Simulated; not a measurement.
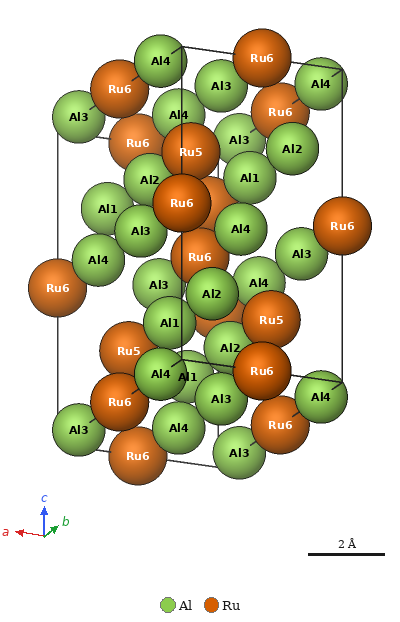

The input geometry (spheres-only view of the cell 4 times as large as that of the calculation, set on its symmetry axes, seen at an oblique angle; atoms are numbered from 1 in the order of the input).

## Run report: Al₂Ru, single-point calculation

- system: Al₂Ru (Fddd, 6 atoms in the cell)
- method: DFT, r2SCAN, plane waves, PAW, no spin polarisation

The structure derives from a Materials Project entry. The geometry comes from this level: r2SCAN. Figures and captions count atoms from 1; the log counts them from 0 in places.

### Input
```yaml
crystal:
  lattice:
    - [0.0, 3.9894397968, 4.391974169]
    - [2.3533793975, 0.0, 4.391974169]
    - [2.3533793975, 3.9894397968, 0.0]
  atoms:
    - { symbol: Al, position: [0.0789955956, 0.4210044044, 0.0789955956] }
    - { symbol: Al, position: [0.4210044044, 0.0789955956, 0.4210044044] }
    - { symbol: Al, position: [0.1710044044, 0.8289955956, 0.1710044044] }
    - { symbol: Al, position: [0.8289955956, 0.1710044044, 0.8289955956] }
    - { symbol: Ru, position: [0.75, 0.75, 0.75] }
    - { symbol: Ru, position: [0.5, 0.5, 0.5] }
kpoints:
  mp_grid: { grid: [8, 8, 8] }
  band_path:
    path:
      - [0.0, 0.0, 0.0]
      - [0.5, 0.0, 0.5]
      - [1.0, 0.5, 0.5]
      - [0.5, 0.5, 0.0]
      - [0.0, 0.4087763055, 0.4087763055]
      - [1.0, 0.5912236945, 0.5912236945]
      - [0.5, 0.2347839902, 0.7347839902]
      - [0.5, 0.7652160098, 0.2652160098]
      - [0.5, 0.5, 0.5]
      - [0.0, 0.322917, 0.322917]
    npoints: 1
hamiltonian:
  xc: r2scan
scf:
  occupations: { method: fermi_dirac, width: 0.02 }
  n_extra_bands: 5
output:
  forces: true
  stress: true
  eigenvalues: true
```

Launch command:
```bash
dft run input.yaml --threads 2 --pin off --max-ram 3686MiB --backend cpu --events-out ev --progress --plain --runs-dir out
```

### Output
```
scf.n_extra_bands = 5 over 22 filled bands (N_el = 44.0): the run solves 27 bands
Engine: dft, x86_64-unknown-linux-gnu
Pseudopotentials: kind: paw
Pseudopotential: Al, paw, valence charge 3, recommended cutoff 500 eV (meta_gga), Al.paw
Pseudopotential: Ru, paw, valence charge 16, recommended cutoff 500 eV (meta_gga), Ru.paw
Functional definition: r2SCAN
  parameter k0 = 0.174
  parameter k1 = 0.065
  parameter a1 = 4.9479
  exchange = r2scan_x(k0 = k0, k1 = k1, a1 = a1)
  correlation = r2scan_c
Crystal: 6 atoms, lattice volume = 82.470 Å³
Basis set: ecut = 500 eV, 2075 PW (Γ), exchange–correlation on 180×160×144 points (64 copies of the dense FFT grid, shifted against one another)
Bands: 27, of which v1, the nominal top of the filled ones, is band 22 counted from 1 (21 counted from 0)
Symmetry: 8 space group operations
Space group: Fddd (ITA 70), of the structure as read, at distance tolerance 4.4e-5 Å
k-points: 95 of 512
Non-local potential: Al, projectors of the file, l = 0: 2, l = 1: 2, l = 2: 1
Non-local potential: Ru, projectors of the file, l = 0: 3, l = 1: 2, l = 2: 2, l = 3: 1
PAW form: soft (Blöchl's): semilocal exchange-correlation on the pseudo side does not see the compensation charge
PAW frozen core: Al, regenerated for the run's functional (the file was generated under x = pbe(κ = 0.804, μ = 0.2195149727645171), c = pbe(β = 0.06672455060314922))
PAW frozen core: Ru, regenerated for the run's functional (the file was generated under x = pbe(κ = 0.804, μ = 0.2195149727645171), c = pbe(β = 0.06672455060314922))
PAW one-centre angular grid: Al, 302 points (default); XC on 160 Gauss nodes
PAW one-centre angular grid: Ru, 590 points (default); XC on 160 Gauss nodes
Initial density: superposition of atomic densities (neutral atoms: chi_scale 0, normalization atom), corrected by the library's trained network
Initial wavefunctions: pseudopotential atomic-orbital guess
Functional: x = r2scan, c = r2scan; τ floored in thin density (d = 2e-4 eV/Å³)
SCF iter   1: F=—  HF=-13947.618399 eV  |F-HF|=—  |Δ(HF+E_count)|=         —  Δρ=6.37e-3  dr2=2.71e-2  dr2_τ=5.20e-2  ethr=1.77e-3  ⟨swp⟩=7.2  Hψ=12296  notcnv=0
preconditioner: auto → none  [insulator: Δε(μ)=0.168 eV  Ē_g=6.533 eV  σ=0.020 eV  W_gap=0.96  n_scr=16 (ndim 8)  ℏωp=21.6 eV  f_vac=0.000  D(μ)=0.01/eV (n_scr^D=0)  ε∞_Penn≈12.0]
SCF iter   2: F=—  HF=-13947.670222 eV  |F-HF|=—  |Δ(HF+E_count)|=   5.18e-2  Δρ=4.57e-3  dr2=1.64e-2  dr2_τ=1.23e-3  ethr=6.17e-5  ⟨swp⟩=2.1  Hψ=5080  notcnv=0  defer=58
SCF iter   3: F=—  HF=-13947.674257 eV  |F-HF|=—  |Δ(HF+E_count)|=   4.04e-3  Δρ=5.07e-3  dr2=3.73e-2  dr2_τ=3.04e-3  ethr=3.73e-5  ⟨swp⟩=2.1  Hψ=4820  notcnv=0  defer=58
SCF iter   4: F=—  HF=-13947.668196 eV  |F-HF|=—  |Δ(HF+E_count)|=   6.06e-3  Δρ=5.28e-4  dr2=1.68e-4  dr2_τ=8.66e-6  ethr=3.73e-5  ⟨swp⟩=2.0  Hψ=4064  notcnv=0  defer=58
SCF iter   5: F=—  HF=-13947.668203 eV  |F-HF|=—  |Δ(HF+E_count)|=   7.81e-6  Δρ=2.17e-4  dr2=1.84e-5  dr2_τ=1.60e-6  ethr=3.81e-7  ⟨swp⟩=2.5  Hψ=4413  notcnv=0  defer=58
SCF iter   6: F=—  HF=-13947.668216 eV  |F-HF|=—  |Δ(HF+E_count)|=   1.32e-5  Δρ=3.07e-5  dr2=3.18e-7  dr2_τ=2.21e-8  ethr=4.18e-8  ⟨swp⟩=2.0  Hψ=3925  notcnv=0  defer=58
SCF iter   7: F=-13947.668217 eV  HF=-13947.668217 eV  |F-HF|=5.16e-9  |Δ(HF+E_count)|=   3.55e-7  Δρ=4.03e-6  dr2=4.90e-9  dr2_τ=9.40e-10  ethr=2.27e-10  ⟨swp⟩=6.7  Hψ=10274  notcnv=0
SCF 1 converged in 7 iterations: F = -13947.668217 eV  dr2 = 4.90e-9
  greatest PAW one-centre occupation: 0.997 electrons in one spin orbital (limit 2), on the Ru atom at site 5 (counted from 0), in its partial waves of l = 1
```

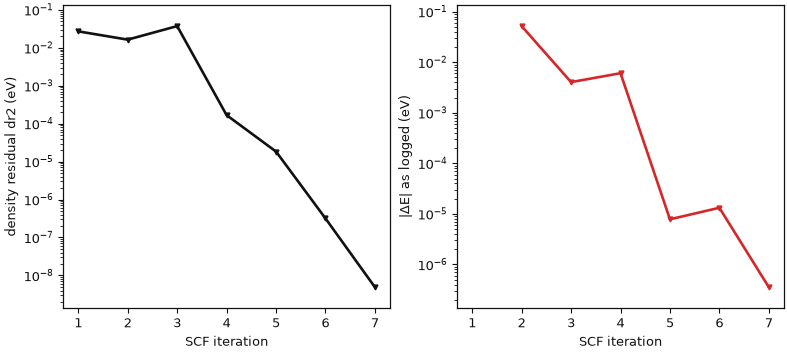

Convergence of the self-consistent field: density residual dr2 and size of the energy change against the SCF iteration. The residual comes down, with one marked jump up, by a factor of about 2.5, at step 3.

```
NSCF: frozen V_eff on 10 k-points
SCF converged after 7 iterations
Free energy (F): -13947.668217 eV
Harris-Foulkes:  -13947.668217 eV  (|F-HF|=5.16e-9)
Internal energy: -13947.668202 eV  (E = F + TS)
E sigma→0 (E₀):  -13947.668209 eV
Entropy (-TS):   -0.000015 eV (-0.002 meV/atom)
Fermi energy:    14.189998 eV
--- Per-component energies (eV) ---
  E_band       = -321.221622
  E_kinetic    = 1133.839607
  E_local      = -4203.303018  (includes V_loc(G=0)·N_el)
  E_nonlocal   = 725.804991
  E_hartree    = 1559.609440
  E_xc         = -521.086061
  E_vxc        = -667.452756  (∫ρ·V_xc dr)
  E_paw        = -8852.368833  (= ΣΔE_a)
  E_vpaw       = -472.967178  (= ΣTr[D̂ρ^β])
  E_aug_tail   = 0.000178  (compensation charges beyond the density's cutoff)
  E_vtau       = 43.639360  (kinetic-family band-sum trace: ∫τ·v_τ [+ j·A + Jᵃ·Aᵃ] dr)
  E_ewald      = -3789.302162
  E_core_change = -0.862343  (= ΣΔE_core)
  E_smearing   = -0.000015  (= −TS)
  E_closure    = -0.000000  (closes the sum)
  Σ components = -13947.668217   (vs F -13947.668217, Δ=0.00e0)
--- Forces (eV/Å), atoms counted from 1 ---
  atom   1  Al     0.00000000     0.00271799     0.00000000
  atom   2  Al     0.00000000    -0.00271799     0.00000000
  atom   3  Al     0.00000000    -0.00271799     0.00000000
  atom   4  Al    -0.00000000     0.00271799     0.00000000
  atom   5  Ru     0.00000000     0.00000000     0.00000000
  atom   6  Ru     0.00000000     0.00000000     0.00000000
  max |Σ_I F_I| component: 0.00e0 eV/Å
--- Stress (GPa, compression-positive) ---
       -0.027545       0.000000       0.000000
        0.000000      -0.005632       0.000000
        0.000000       0.000000      -0.054268
  P = ⅓ Tr σ = -0.0291 GPa (-0.291 kbar)
--- Band table (eV; the first three rows and the last of 95) ---
  k-point 0: bands = ["-60.6309", "-60.6167", "-29.9963", "-29.9131", "-29.9027", "-29.8489", "-29.8398", "-29.8369", "2.4644", "7.5864", "9.1719", "9.1804", "9.7240", "10.3584", "10.5002", "10.6011", "10.6750", "10.9799", "11.9989", "12.7558", "12.8832", "14.1066", "15.9550", "16.4722", "16.6235", "16.8275", "17.0198"]
  k-point 1: bands = ["-60.6305", "-60.6171", "-29.9946", "-29.9188", "-29.8989", "-29.8507", "-29.8388", "-29.8367", "2.6595", "7.5843", "8.6253", "9.1913", "9.4602", "10.5055", "10.5798", "10.8216", "10.8452", "11.1835", "11.8763", "12.6497", "12.8294", "13.3751", "15.6001", "16.0517", "16.4657", "16.7097", "17.1479"]
  k-point 2: bands = ["-60.6294", "-60.6182", "-29.9902", "-29.9282", "-29.8950", "-29.8533", "-29.8389", "-29.8350", "3.2311", "7.4550", "7.7966", "8.9992", "9.5086", "10.1651", "10.4436", "10.9553", "11.1730", "11.6688", "11.9113", "12.3066", "12.4783", "12.8067", "14.8985", "15.6633", "16.2822", "16.7890", "17.7939"]
  k-point 94: bands = ["-60.6237", "-60.6237", "-29.9512", "-29.9512", "-29.8922", "-29.8922", "-29.8275", "-29.8275", "4.5011", "4.5011", "8.6336", "8.6336", "10.1357", "10.1357", "10.4925", "10.4925", "11.7075", "11.7075", "12.4475", "12.4475", "12.7307", "12.7307", "16.4636", "16.4636", "16.7852", "16.7852", "17.9416"]
```

### File bands.tsv
```
# k_distance	band_0	band_1	band_2	band_3	band_4	band_5	band_6	band_7	band_8	band_9	band_10	band_11	band_12	band_13	band_14	band_15	band_16	band_17	band_18	band_19	band_20	band_21	band_22	band_23	band_24	band_25	band_26
# fermi_ev = 14.189998
# lock_threshold_ev = 1e-6
# [0, 0, 0] at k_distance = 0.000000
# [0.5, 0, 0.5] at k_distance = 0.787477
# [1, 0.5, 0.5] at k_distance = 1.502780
# [0.5, 0.5, 0] at k_distance = 2.290257
# [0, 0.4087763055, 0.4087763055] at k_distance = 3.595154
# [1, 0.5912236945, 0.5912236945] at k_distance = 4.955514
# [0.5, 0.2347839902, 0.7347839902] at k_distance = 5.767034
# [0.5, 0.7652160098, 0.2652160098] at k_distance = 6.833983
# [0.5, 0.5, 0.5] at k_distance = 7.367458
# [0, 0.322917, 0.322917] at k_distance = 7.933889
# levels_relative_to = fermi_ev
# free_energy_ev = -13947.668217
# largest_residual_norms_ev = 2.519e-3 3.190e-3 1.449e-3 1.654e-3 1.568e-3 1.713e-3 1.405e-3 1.504e-3 9.886e-4 7.315e-4 7.480e-4 7.956e-4 1.247e-3 1.005e-3 1.142e-3 1.038e-3 1.000e-3 1.001e-3 8.693e-4 9.446e-4 1.026e-3 1.131e-3 9.073e-4 1.267e-3 2.381e-3 1.203e-3 1.500e-3
0.000000	-74.820915	-74.806690	-44.186303	-44.103117	-44.092737	-44.038857	-44.029822	-44.026860	-11.725618	-6.603574	-5.018097	-5.009623	-4.466022	-3.831600	-3.689807	-3.588876	-3.515040	-3.210120	-2.191143	-1.434183	-1.306826	-0.083417	1.764963	2.282208	2.433522	2.637512	2.829802
0.787477	-74.813759	-74.813759	-44.147714	-44.147714	-44.068502	-44.068502	-44.024984	-44.024984	-9.300955	-9.300955	-5.263168	-5.263168	-4.249437	-4.249437	-3.699554	-3.699554	-2.991788	-2.991788	-2.516953	-2.516953	-1.612594	-1.612594	1.792104	1.792104	2.563860	2.563860	3.382165
1.502780	-74.813688	-74.813688	-44.169319	-44.169319	-44.039734	-44.039734	-44.033686	-44.033686	-7.848924	-7.848924	-7.252308	-7.252308	-4.968537	-4.968537	-3.115684	-3.115684	-3.103852	-3.103852	-2.699477	-2.699477	-1.385685	-1.385685	0.338746	0.338746	4.805862	4.805862	5.192854
2.290257	-74.813736	-74.813736	-44.141172	-44.141172	-44.082153	-44.082153	-44.017477	-44.017477	-9.688856	-9.688856	-5.556383	-5.556383	-4.054302	-4.054302	-3.697518	-3.697518	-2.482540	-2.482540	-1.742471	-1.742471	-1.459319	-1.459319	2.273589	2.273589	2.595215	2.595215	3.751649
3.595154	-74.815673	-74.811710	-44.176137	-44.159830	-44.045996	-44.035504	-44.034745	-44.033123	-8.086110	-7.430484	-7.216361	-7.152606	-6.090924	-4.258014	-3.520948	-3.400469	-2.867191	-2.619845	-2.553698	-2.375819	-1.713898	-1.288050	0.151023	1.097020	3.737989	3.989255	4.550804
4.955514	-74.815673	-74.811710	-44.176137	-44.159830	-44.045996	-44.035504	-44.034745	-44.033123	-8.086110	-7.430484	-7.216361	-7.152606	-6.090924	-4.258014	-3.520948	-3.400469	-2.867191	-2.619845	-2.553698	-2.375819	-1.713898	-1.288050	0.151023	1.097020	3.737989	3.989255	4.550804
5.767034	-74.813732	-74.813732	-44.145448	-44.145448	-44.075005	-44.075005	-44.021427	-44.021427	-8.426476	-8.426476	-7.284068	-7.284068	-3.786863	-3.786863	-3.519755	-3.519755	-3.090242	-3.090242	-2.179394	-2.179394	-1.267832	-1.267832	1.723250	1.723250	2.753141	2.753141	3.476312
6.833983	-74.813732	-74.813732	-44.145448	-44.145448	-44.075005	-44.075005	-44.021427	-44.021427	-8.426476	-8.426476	-7.284068	-7.284068	-3.786863	-3.786863	-3.519755	-3.519755	-3.090242	-3.090242	-2.179394	-2.179394	-1.267832	-1.267832	1.723250	1.723250	2.753141	2.753141	3.476312
7.367458	-74.817258	-74.810202	-44.172415	-44.130393	-44.083675	-44.044574	-44.029150	-44.023342	-9.090499	-8.666950	-6.917296	-4.852461	-4.717409	-4.321042	-4.075926	-3.474424	-3.186302	-2.737028	-2.350932	-2.295765	-1.269143	-1.041328	0.326707	0.714953	1.956707	3.446893	4.399048
7.933889	-74.817419	-74.809993	-44.180470	-44.148685	-44.053928	-44.036192	-44.032967	-44.032477	-8.931290	-7.039986	-6.907616	-6.641589	-6.118205	-4.836948	-3.531689	-3.243425	-2.856510	-2.173977	-2.064849	-1.925747	-1.872106	-1.766424	0.082460	1.793632	2.236649	2.846247	3.841625
```

### Results in brief

```csv
quantity,value
outcome,converged
space group (tolerance 0.01 Å),Fddd (70)
electrons treated,44
free energy,−13947.6682 eV
Fermi energy,14.190 eV
band gap,0.17 eV
pressure,−0.03 GPa
largest force (length of the vector),0.003 eV/Å
hardware,"2 threads of Intel Xeon (Granite Rapids), 32 GiB of memory available, shared host"
wall time,11 s (CPU time 21 s)
peak memory,0.82 GiB
```
